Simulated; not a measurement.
This input was run:

```
crystal:
  lattice:
    - [2.8669036825, 0.0, 0.0]
    - [-1.4334518412, 2.4828114192, 0.0]
    - [0.0, 0.0, 26.0224511637]
  atoms:
    - { symbol: Ag, position: [0.6666666667, 0.3333333333, 0.3266410203] }
    - { symbol: Ag, position: [0.3333333333, 0.6666666667, 0.4165947699] }
    - { symbol: Ag, position: [0.0, 0.0, 0.5051670356] }
    - { symbol: Ag, position: [0.6666666667, 0.3333333333, 0.594215438] }
    - { symbol: "N", position: [1.3333333333, 0.6666666667, 0.6300776986] }
basis:
  ecutwfc: 420
kpoints:
  mp_grid: { grid: [12, 12, 1] }
hamiltonian:
  xc: pbesol
scf:
  occupations: { method: gaussian, width: 0.1 }
output:
  forces: true
  stress: true
  eigenvalues: true
  write_density: true
  write_potential: true
  elf: true
  volumetric_format: npy
efield:
  axis: 3
  dipole_correction: true
  ramp_width: 0.04
```

Command:
```bash
dft run input.yaml --threads 2 --pin off --max-ram 5120MiB --backend cpu --events-out ev --progress --plain --runs-dir out
```

What does the potential across the slab give for the work function?

The work function is 6.68 eV at the right face and 4.80 eV at the left. The vacuum level is 1.88 eV higher at the right than at the left, so the slab carries a dipole along its normal; the ramp in the vacuum, at or near the edge of the plot, is the dipole correction that keeps each side flat. The outermost atoms are 7.9 Å apart, which leaves 18.1 Å of vacuum in a cell 26.0 Å high.

The electron count is odd and the run has no spin polarisation, so a magnetic state may lie lower. The atoms aren't at rest in this cell (largest force 3.5 eV/Å), so the relaxed material can differ.

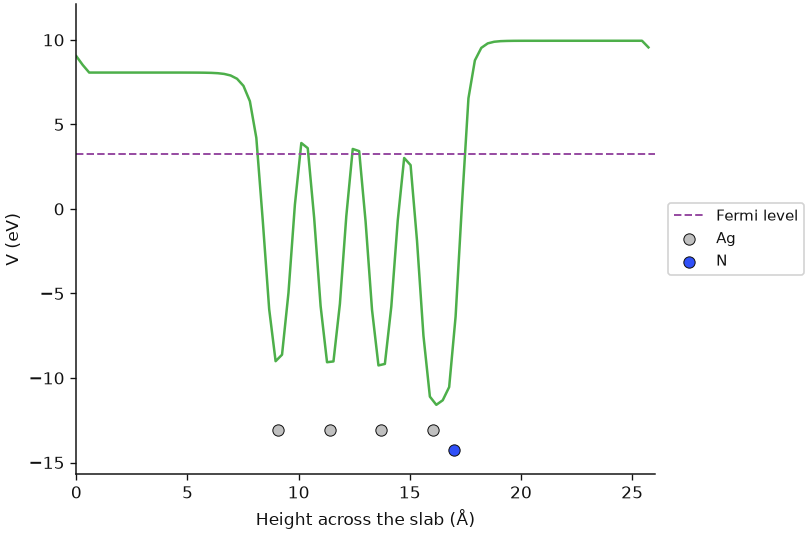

Plane-averaged electrostatic potential energy of an electron across the slab; circles at the bottom mark the heights of the atoms.

Time and hardware: the PBEsol single point behind this (5 atoms in its input) took 7.3 s of wall time on 2 threads of Intel Xeon Platinum 8488C (Sapphire Rapids), with a peak memory of 0.53 GiB. The host was shared, so the time is rough. The program was a development build.
